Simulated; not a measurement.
**Run report: CH5FSi, single-point calculation**

- system: CH5FSi
- method: RKS PBE0-d3bj/def2-TZVP

Some settings of this run were made unusual or wrong on purpose. The geometry was changed on purpose from one at this level: PBE-D4/def2-TZVP.

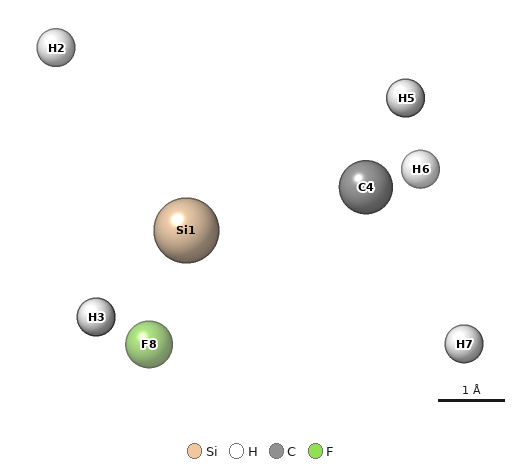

Fig. 1: The structure as given in the input (ball-and-stick view, seen on its broad side; atoms are numbered from 1 in the order of the input).

## Input file
```yaml
crystal:
  periodic: [false, false, false]
  atoms:
    - {symbol: Si, position_ang: [0.574487, -1.025566, 0.155913]}
    - {symbol: H, position_ang: [1.139896, -1.304589, 3.569265]}
    - {symbol: H, position_ang: [3.297928, -1.562636, -0.884102]}
    - {symbol: C, position_ang: [-0.727255, 1.409568, -0.528079]}
    - {symbol: H, position_ang: [0.092270, 3.228692, 0.082511]}
    - {symbol: H, position_ang: [-2.723637, 1.256018, -0.259907]}
    - {symbol: H, position_ang: [-0.986307, 1.564392, -3.389650]}
    - {symbol: F, position_ang: [-0.887223, -3.379174, -0.635560]}
basis:
  gaussian: {orbitals: def2-TZVP}
hamiltonian: {xc: {name: PBE0}, dispersion: d3bj}
```

Machine: 2 CPU threads, shared host.

Command:
```bash
dft run in.yaml --threads 2 --pin off --events-out ev --progress --plain --max-ram 32768MiB --backend cpu
```

## The program's output
```
Functional definition: PBE0
  name "PBE0"
  cite "Adamo & Barone, J. Chem. Phys. 110, 6158 (1999) doi:10.1063/1.478522"
  cite "Perdew, Burke & Ernzerhof, Phys. Rev. Lett. 77, 3865 (1996) doi:10.1103/PhysRevLett.77.3865"
  parent pbe
  parameter a = 0.25
  parameter kappa = 0.804
  parameter beta = 0.06672455060314922
  exchange = (1 - a)*pbe_x(kappa = kappa, mu = beta*pi^2/3) + a*exact_x
  correlation = pbe_c(beta = beta)
824 factors; their error is unknown
mean field evaluation 1: about -11669.4671 eV, gradient 5.7e1 eV
mean field evaluation 2: about -11350.4470 eV, gradient 1.8e2 eV
mean field evaluation 4: about -11667.1931 eV, gradient 4.7e1 eV
mean field evaluation 8: about -11680.7223 eV, gradient 4.9e-1 eV
mean field -11680.77126270 eV, -429.2604263933 hartree, gradient 1.2e-5 eV, S^2 0.000000; 0 other end points of the search recorded, 0 dependent functions left out
reference -11680.77130038 eV, -429.2604277780 hartree; 17, 17 occupied and 112, 112 virtual orbitals, 824 factors
Total energy: -11680.88784298 eV, -429.2647106394 hartree
```

## Outcome

- outcome: converged
- total energy: −11680.8878 eV
- mean-field energy: −11680.7713 eV
- dispersion energy: −0.1165 eV
- SCF solution under orbital rotations: stable
- wall time: 1.4 s (CPU time 2.5 s)
- peak memory: 0.21 GiB

## Diagnosis

A setting was made wrong on purpose: the coordinates are scaled as if typed in the wrong unit. The program still converged; that alone doesn't make its numbers results for the intended system.
